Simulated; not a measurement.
**Molecular dynamics, with input and output: C₄H₉AlF₂ (part 1 of 3)**

System: C₄H₉AlF₂.
Method: RKS r2SCAN/6-31G*.

The geometry comes from this level: PBE0-D4/def2-TZVP. Figures and captions count atoms from 1; the log counts them from 0 in places.

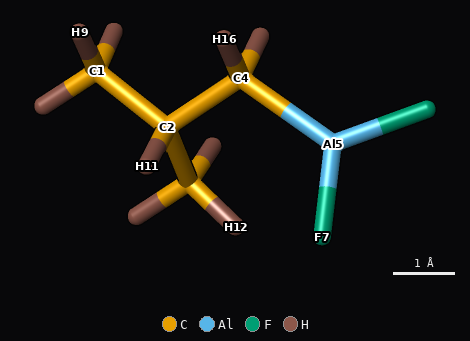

The structure as given in the input (stick view, seen at a tilt; atoms are numbered from 1 in the order of the input). Sticks mark near contacts. Bond lengths as drawn: Al–C 1.94 Å, Al–F 1.65 Å, C–C 1.52 to 1.53 Å and C–H 1.09 to 1.10 Å.

Input:
```yaml
crystal:
  periodic: [false, false, false]
  atoms:
    - {symbol: C, position_ang: [0.082369, -1.936692, 0.096093]}
    - {symbol: C, position_ang: [0.368228, -0.441516, 0.137698]}
    - {symbol: C, position_ang: [0.793355, 0.064465, -1.233743]}
    - {symbol: C, position_ang: [-0.844840, 0.337494, 0.657046]}
    - {symbol: Al, position_ang: [-0.582153, 2.254388, 0.767593]}
    - {symbol: F, position_ang: [-1.829317, 3.322115, 0.664246]}
    - {symbol: F, position_ang: [0.910142, 2.910100, 0.999184]}
    - {symbol: H, position_ang: [0.956256, -2.500478, -0.241330]}
    - {symbol: H, position_ang: [-0.201924, -2.313234, 1.081640]}
    - {symbol: H, position_ang: [-0.741079, -2.151498, -0.592469]}
    - {symbol: H, position_ang: [1.204714, -0.276318, 0.827736]}
    - {symbol: H, position_ang: [1.095032, 1.118068, -1.201624]}
    - {symbol: H, position_ang: [-0.025415, -0.033546, -1.954102]}
    - {symbol: H, position_ang: [1.645677, -0.497613, -1.622664]}
    - {symbol: H, position_ang: [-1.713478, 0.152759, 0.011271]}
    - {symbol: H, position_ang: [-1.140565, -0.031192, 1.647726]}
basis:
  gaussian: {orbitals: "6-31G*"}
hamiltonian: {xc: {name: r2SCAN}}
md: {timestep: 1 fs, n_steps: 30, ensemble: nvt_nose_hoover, temperature: 1000, initial_velocities: maxwell_boltzmann, seed: 317}
```

Run on 4 threads of Intel Xeon, 15 GiB of memory available, shared host.

Launched with:
```bash
dft run in.yaml --threads 4 --pin off --events-out ev --progress --plain --max-ram 11315MiB
```

Output:
```
Functional definition: r2SCAN
  name "r2SCAN"
  cite "Furness, Kaplan, Ning, Perdew & Sun, J. Phys. Chem. Lett. 11, 8208 (2020) doi:10.1021/acs.jpclett.0c02405"
  cite "Furness, Kaplan, Ning, Perdew & Sun, J. Phys. Chem. Lett. 11, 9248 (2020) doi:10.1021/acs.jpclett.0c03077"
  parent r2scan
  parameter k0 = 0.174
  parameter k1 = 0.065
  parameter a1 = 4.9479
  exchange = r2scan_x(k0 = k0, k1 = k1, a1 = a1)
  correlation = r2scan_c
1524 factors; their error is unknown
mean field evaluation 1: about -16310.5720 eV, gradient 7.9e1 eV
mean field evaluation 2: about -16294.4335 eV, gradient 1.2e2 eV
mean field evaluation 4: about -16323.8031 eV, gradient 4.7e0 eV
mean field evaluation 8: about -16323.7638 eV, gradient 4.2e-1 eV
mean field evaluation 16: about -16323.7641 eV, gradient 6.0e-5 eV
mean field -16323.76410299 eV, -599.8872661401 hartree, gradient 6.0e-5 eV, S^2 0.000000; 0 other end points of the search recorded, 0 dependent functions left out
the calculation of the forces begins
reference -16323.76411865 eV, -599.8872667158 hartree; 32, 32 occupied and 95, 95 virtual orbitals, 1524 factors
md step     0: t =     0.00 fs  T =  1000.0 K  F+E_penalty+E_count = -16323.76410299 eV  E_kin = 1.809640 eV  conserved = -16321.95446300 eV  (28 SCF iters)
these checks for a lower state are left out or cut short: starts, cluster_reference, orbital_swaps, neighbouring_geometries, increment
1524 factors; their error is unknown
mean field -16323.63104559 eV, -599.8823763708 hartree, gradient 2.2e-5 eV, S^2 0.000000; 0 other end points of the search recorded, 0 dependent functions left out
the calculation of the forces begins
reference -16323.63106122 eV, -599.8823769452 hartree; 32, 32 occupied and 95, 95 virtual orbitals, 1524 factors
md step     1: t =     1.00 fs  T =   930.5 K  F+E_penalty+E_count = -16323.63104559 eV  E_kin = 1.683931 eV  conserved = -16321.94711731 eV  (28 SCF iters)
[... from here on the SCF iterations and repeated set-up lines of each step are left out, up to the last step ...]
md step     2: t =     2.00 fs  T =   786.0 K  F+E_penalty+E_count = -16323.35856076 eV  E_kin = 1.422329 eV  conserved = -16321.93626052 eV  (28 SCF iters)
md step     3: t =     3.00 fs  T =   645.4 K  F+E_penalty+E_count = -16323.10245278 eV  E_kin = 1.167867 eV  conserved = -16321.93469108 eV  (30 SCF iters)
md step     4: t =     4.00 fs  T =   530.8 K  F+E_penalty+E_count = -16322.89733039 eV  E_kin = 0.960617 eV  conserved = -16321.93695548 eV  (30 SCF iters)
md step     5: t =     5.00 fs  T =   432.5 K  F+E_penalty+E_count = -16322.71685874 eV  E_kin = 0.782579 eV  conserved = -16321.93471466 eV  (30 SCF iters)
md step     6: t =     6.00 fs  T =   365.0 K  F+E_penalty+E_count = -16322.59022434 eV  E_kin = 0.660487 eV  conserved = -16321.93041391 eV  (30 SCF iters)
md step     7: t =     7.00 fs  T =   360.1 K  F+E_penalty+E_count = -16322.57942443 eV  E_kin = 0.651697 eV  conserved = -16321.92870706 eV  (30 SCF iters)
md step     8: t =     8.00 fs  T =   430.9 K  F+E_penalty+E_count = -16322.70997095 eV  E_kin = 0.779749 eV  conserved = -16321.93162514 eV  (30 SCF iters)
md step     9: t =     9.00 fs  T =   551.9 K  F+E_penalty+E_count = -16322.93552973 eV  E_kin = 0.998779 eV  conserved = -16321.93878098 eV  (30 SCF iters)
md step    10: t =    10.00 fs  T =   663.9 K  F+E_penalty+E_count = -16323.14504644 eV  E_kin = 1.201501 eV  conserved = -16321.94645019 eV  (29 SCF iters)
md step    11: t =    11.00 fs  T =   707.4 K  F+E_penalty+E_count = -16323.22390518 eV  E_kin = 1.280081 eV  conserved = -16321.94779890 eV  (30 SCF iters)
md step    12: t =    12.00 fs  T =   673.0 K  F+E_penalty+E_count = -16323.15365658 eV  E_kin = 1.217949 eV  conserved = -16321.94083632 eV  (30 SCF iters)
md step    13: t =    13.00 fs  T =   608.8 K  F+E_penalty+E_count = -16323.03123300 eV  E_kin = 1.101724 eV  conserved = -16321.93578571 eV  (30 SCF iters)
md step    14: t =    14.00 fs  T =   551.7 K  F+E_penalty+E_count = -16322.92928204 eV  E_kin = 0.998408 eV  conserved = -16321.93827417 eV  (30 SCF iters)
md step    15: t =    15.00 fs  T =   492.0 K  F+E_penalty+E_count = -16322.82113198 eV  E_kin = 0.890299 eV  conserved = -16321.93932842 eV  (30 SCF iters)
md step    16: t =    16.00 fs  T =   424.3 K  F+E_penalty+E_count = -16322.69338925 eV  E_kin = 0.767779 eV  conserved = -16321.93515271 eV  (29 SCF iters)
md step    17: t =    17.00 fs  T =   378.2 K  F+E_penalty+E_count = -16322.60460846 eV  E_kin = 0.684417 eV  conserved = -16321.93073650 eV  (31 SCF iters)
md step    18: t =    18.00 fs  T =   387.7 K  F+E_penalty+E_count = -16322.62023642 eV  E_kin = 0.701600 eV  conserved = -16321.93022574 eV  (49 SCF iters)
md step    19: t =    19.00 fs  T =   456.9 K  F+E_penalty+E_count = -16322.74810331 eV  E_kin = 0.826736 eV  conserved = -16321.93420480 eV  (30 SCF iters)
md step    20: t =    20.00 fs  T =   552.7 K  F+E_penalty+E_count = -16322.92657470 eV  E_kin = 1.000214 eV  conserved = -16321.94079078 eV  (29 SCF iters)
md step    21: t =    21.00 fs  T =   621.9 K  F+E_penalty+E_count = -16323.05511773 eV  E_kin = 1.125370 eV  conserved = -16321.94613020 eV  (29 SCF iters)
md step    22: t =    22.00 fs  T =   624.5 K  F+E_penalty+E_count = -16323.05688822 eV  E_kin = 1.130038 eV  conserved = -16321.94539296 eV  (31 SCF iters)
md step    23: t =    23.00 fs  T =   568.5 K  F+E_penalty+E_count = -16322.94731339 eV  E_kin = 1.028696 eV  conserved = -16321.93931336 eV  (30 SCF iters)
md step    24: t =    24.00 fs  T =   497.1 K  F+E_penalty+E_count = -16322.81396411 eV  E_kin = 0.899483 eV  conserved = -16321.93718848 eV  (30 SCF iters)
md step    25: t =    25.00 fs  T =   428.7 K  F+E_penalty+E_count = -16322.69093177 eV  E_kin = 0.775723 eV  conserved = -16321.93975065 eV  (31 SCF iters)
md step    26: t =    26.00 fs  T =   351.3 K  F+E_penalty+E_count = -16322.54798411 eV  E_kin = 0.635804 eV  conserved = -16321.93835098 eV  (30 SCF iters)
md step    27: t =    27.00 fs  T =   275.3 K  F+E_penalty+E_count = -16322.40369600 eV  E_kin = 0.498196 eV  conserved = -16321.93305579 eV  (30 SCF iters)
md step    28: t =    28.00 fs  T =   239.1 K  F+E_penalty+E_count = -16322.33343184 eV  E_kin = 0.432699 eV  conserved = -16321.92949530 eV  (30 SCF iters)
md step    29: t =    29.00 fs  T =   270.9 K  F+E_penalty+E_count = -16322.39068783 eV  E_kin = 0.490229 eV  conserved = -16321.93049269 eV  (30 SCF iters)
these checks for a lower state are left out or cut short: starts, cluster_reference, orbital_swaps, neighbouring_geometries, increment
1524 factors; their error is unknown
mean field -16322.56066526 eV, -599.8430406194 hartree, gradient 2.5e-5 eV, S^2 0.000000; 0 other end points of the search recorded, 0 dependent functions left out
the calculation of the forces begins
reference -16322.56068064 eV, -599.8430411844 hartree; 32, 32 occupied and 95, 95 virtual orbitals, 1524 factors
1524 factors; their error is unknown
mean field evaluation 256: about -16322.6465 eV, gradient 2.4e-4 eV
mean field -16322.56066526 eV, -599.8430406194 hartree, gradient 2.4e-5 eV, S^2 0.000000; 1 other end points of the search recorded, 0 dependent functions left out
the calculation of the forces begins
reference -16322.56068064 eV, -599.8430411844 hartree; 32, 32 occupied and 95, 95 virtual orbitals, 1524 factors
md step    30: t =    30.00 fs  T =   363.1 K  F+E_penalty+E_count = -16322.56066526 eV  E_kin = 0.657065 eV  conserved = -16321.93530235 eV  (48 SCF iters)
```

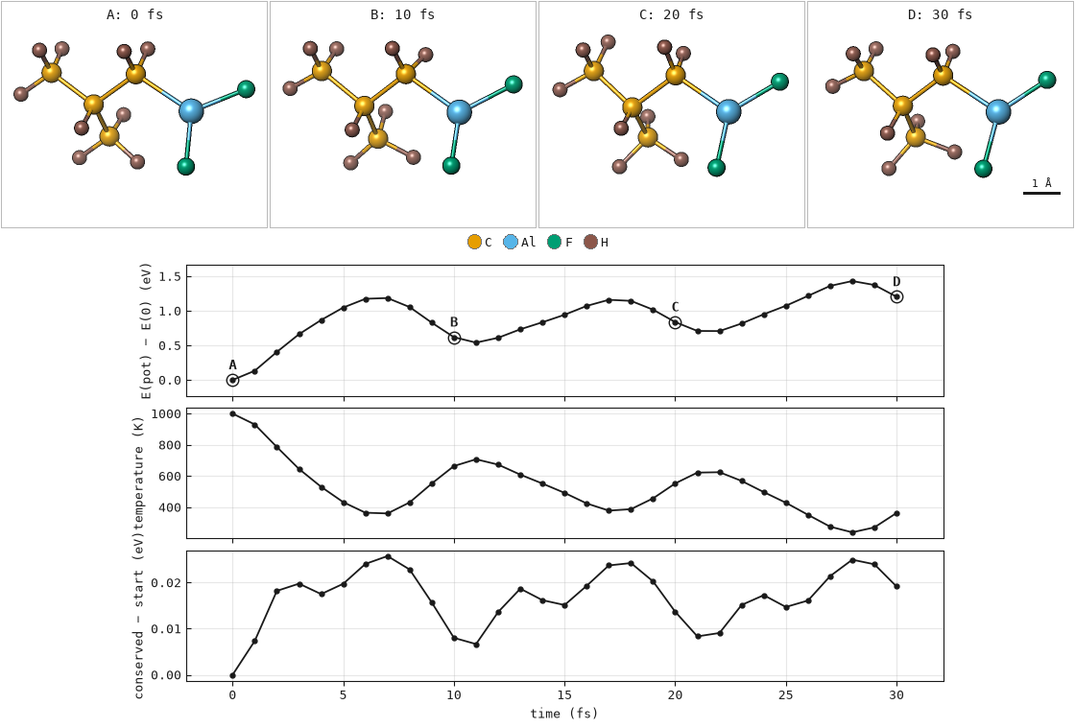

Frames of the molecular dynamics (ball-and-stick, seen at a tilt) above the curves, on which the letters mark them. The trajectory kept here has 31 frames over 30 fs. The temperature starts at 1000 K, ranges from 239 to 1000 K and averages 433 K over the second half. The potential energy ends 1.203 eV above its first value. The conserved quantity stays within 0.026 eV. After an unweighted best fit of the last frame on the first, the root-mean-square displacement is 0.26 Å, and H12 has moved furthest (0.44 Å).

```
Total energy: -16322.56068064 eV, -599.8430411844 hartree
Atom 0 at    -0.035929    -1.754919     0.193097 Å, force     1.106101    -1.904316    -2.115191 eV/Å
Atom 1 at     0.362689    -0.323576     0.147085 Å, force     1.321399    -0.801933    -1.389862 eV/Å
Atom 2 at     0.815737     0.100753    -1.227393 Å, force     1.163246     1.271912    -2.273333 eV/Å
Atom 3 at    -0.829547     0.403040     0.603856 Å, force    -0.296169     1.850460     1.118898 eV/Å
Atom 4 at    -0.562517     2.316675     0.763400 Å, force     2.142837    -0.972410    -0.052320 eV/Å
Atom 5 at    -1.981006     3.100990     0.646236 Å, force    -0.443987     1.255558     0.081513 eV/Å
Atom 6 at     1.088976     2.738448     1.002193 Å, force    -1.867749     0.196413    -0.166212 eV/Å
Atom 7 at     0.660994    -2.464943    -0.332509 Å, force     0.434425     0.455767     1.079794 eV/Å
Atom 8 at    -0.202287    -2.015469     1.226842 Å, force    -0.526159    -0.755739     0.187790 eV/Å
Atom 9 at    -0.839709    -1.909368    -0.532902 Å, force    -1.079422     0.119373     0.766541 eV/Å
Atom 10 at     1.312015    -0.234423     0.661179 Å, force    -0.110215     0.552291     1.371041 eV/Å
Atom 11 at     0.696563     1.240764    -1.386469 Å, force     0.700466    -1.275369     0.466216 eV/Å
Atom 12 at     0.274797    -0.267384    -2.121935 Å, force    -0.350143    -0.403590     0.539521 eV/Å
Atom 13 at     1.907210    -0.215501    -1.427018 Å, force    -1.434939     0.722729     0.318056 eV/Å
Atom 14 at    -1.649382     0.171978    -0.078854 Å, force    -0.379291     0.015325     0.168684 eV/Å
Atom 15 at    -1.091507     0.112237     1.633220 Å, force    -0.380403    -0.326471    -0.101136 eV/Å
Dipole moment:    -0.037679    -0.193755    -0.004355 e Å
```

Trajectory as extended XYZ (Å, eV, eV/Å), 31 frames, from step=0 to step=30:
```
16
Properties=species:S:1:pos:R:3:forces:R:3 step=0 time_fs=0.0 energy=-16323.76410 temperature=1000.0
C     0.0824   -1.9367    0.0961   -0.0222  -0.1026  -0.0113
C     0.3682   -0.4415    0.1377    0.0761   0.0315   0.0723
C     0.7934    0.0645   -1.2337    0.0319   0.0362  -0.1064
C    -0.8448    0.3375    0.6570   -0.0940   0.1443   0.0585
Al   -0.5822    2.2544    0.7676    0.0140  -0.1745  -0.0052
F    -1.8293    3.3221    0.6642   -0.2093   0.1982  -0.0324
F     0.9101    2.9101    0.9992    0.2373   0.0885   0.0132
H     0.9563   -2.5005   -0.2413    0.1256  -0.0862  -0.0500
H    -0.2019   -2.3132    1.0816   -0.0422  -0.0555   0.1404
H    -0.7411   -2.1515   -0.5925   -0.1154  -0.0303  -0.0975
H     1.2047   -0.2763    0.8277    0.1317   0.0269   0.1107
H     1.0950    1.1181   -1.2016    0.0342   0.1670   0.0335
H    -0.0254   -0.0335   -1.9541   -0.1191  -0.0091  -0.1048
H     1.6457   -0.4976   -1.6227    0.1197  -0.0848  -0.0622
H    -1.7135    0.1528    0.0113   -0.1247  -0.0696  -0.0971
H    -1.1406   -0.0312    1.6477   -0.0436  -0.0800   0.1382
16
Properties=species:S:1:pos:R:3:forces:R:3 step=1 time_fs=1.0 energy=-16323.63105 temperature=930.5
C     0.0763   -1.9342    0.1046   -0.3638   0.4088   0.3148
C     0.3655   -0.4302    0.1408    0.5267  -0.3137  -0.2191
C     0.8089    0.0667   -1.2340   -1.8018  -0.2012  -0.0559
C    -0.8449    0.3404    0.6613   -0.2607   0.3717  -0.1273
Al   -0.5753    2.2553    0.7659   -0.3997  -0.1562   0.0661
F    -1.8389    3.3148    0.6639   -0.0193   0.0786  -0.0363
F     0.9107    2.8996    0.9990    0.5140   0.2621   0.0380
H     0.8915   -2.5113   -0.2809    1.1065  -0.3908   0.0450
H    -0.2003   -2.2954    1.1117   -0.0468  -0.0762  -0.4118
H    -0.6991   -2.1432   -0.6252   -0.7953   0.0136   0.0416
H     1.2232   -0.2715    0.8092   -0.0469   0.0537   0.2557
H     1.0398    1.1117   -1.2471    0.4916   1.0283   0.2102
H    -0.0252   -0.0393   -1.9447   -0.0615  -0.1317  -0.0462
H     1.6226   -0.4762   -1.6451    1.0933  -0.6280  -0.3055
H    -1.7266    0.2163   -0.0022    0.2082  -0.2630   0.1533
H    -1.1369   -0.0384    1.6487   -0.1446  -0.0560   0.0774
16
Properties=species:S:1:pos:R:3:forces:R:3 step=2 time_fs=2.0 energy=-16323.35856 temperature=786.0
C     0.0699   -1.9313    0.1134   -0.4740   0.6906   0.3088
C     0.3631   -0.4192    0.1438    0.9937  -0.6293  -0.4487
C     0.8231    0.0687   -1.2343   -3.0725  -0.1736  -0.0243
C    -0.8452    0.3436    0.6655   -0.4353   0.5859  -0.2732
Al   -0.5686    2.2562    0.7642   -0.8107  -0.1410   0.1280
F    -1.8486    3.3074    0.6636    0.1701  -0.0365  -0.0402
F     0.9115    2.8892    0.9989    0.7912   0.4327   0.0676
H     0.8373   -2.5259   -0.3200    1.6915  -0.4994   0.2396
H    -0.1992   -2.2782    1.1379   -0.0718  -0.1308  -0.8385
H    -0.6647   -2.1348   -0.6575   -1.2867   0.1082   0.2814
H     1.2412   -0.2662    0.7931   -0.2525   0.0722   0.3596
H     0.9894    1.1151   -1.2905    0.7514   1.4034   0.3210
H    -0.0256   -0.0463   -1.9357   -0.0012  -0.2548   0.0013
H     1.6100   -0.4607   -1.6704    1.7165  -0.9423  -0.4554
H    -1.7378    0.2774   -0.0142    0.5158  -0.4738   0.3915
H    -1.1347   -0.0462    1.6504   -0.2255  -0.0114  -0.0184
16
Properties=species:S:1:pos:R:3:forces:R:3 step=3 time_fs=3.0 energy=-16323.10245 temperature=645.4
C     0.0631   -1.9279    0.1224   -0.2586   0.6229  -0.2533
C     0.3616   -0.4087    0.1464    1.4084  -0.8949  -0.5999
C     0.8347    0.0707   -1.2346   -3.4199   0.0987  -0.3011
C    -0.8459    0.3473    0.6695   -0.5289   0.7702  -0.3379
Al   -0.5622    2.2571    0.7625   -1.2028  -0.1255   0.1783
F    -1.8581    3.3001    0.6632    0.3531  -0.1421  -0.0438
F     0.9126    2.8791    0.9989    1.0575   0.5940   0.1006
H     0.7994   -2.5452   -0.3568    1.7246  -0.2776   0.6261
H    -0.1987   -2.2623    1.1560   -0.1292  -0.2224  -1.0398
H    -0.6427   -2.1253   -0.6871   -1.5071   0.2299   0.6453
H     1.2568   -0.2602    0.7804   -0.4447   0.0838   0.4334
H     0.9461    1.1320   -1.3309    0.8471   1.0538   0.4287
H    -0.0260   -0.0557   -1.9267    0.0491  -0.3574   0.0179
H     1.6138   -0.4543   -1.7001    1.6261  -0.7906  -0.2723
H    -1.7440    0.3339   -0.0224    0.7077  -0.6892   0.5443
H    -1.1345   -0.0541    1.6519   -0.2823   0.0462  -0.1264
```

Timing: the run behind this (16 atoms in its input) took 60 s on 4 threads of Intel Xeon Platinum 8488C. The machine was shared with other jobs. The program was a development build.
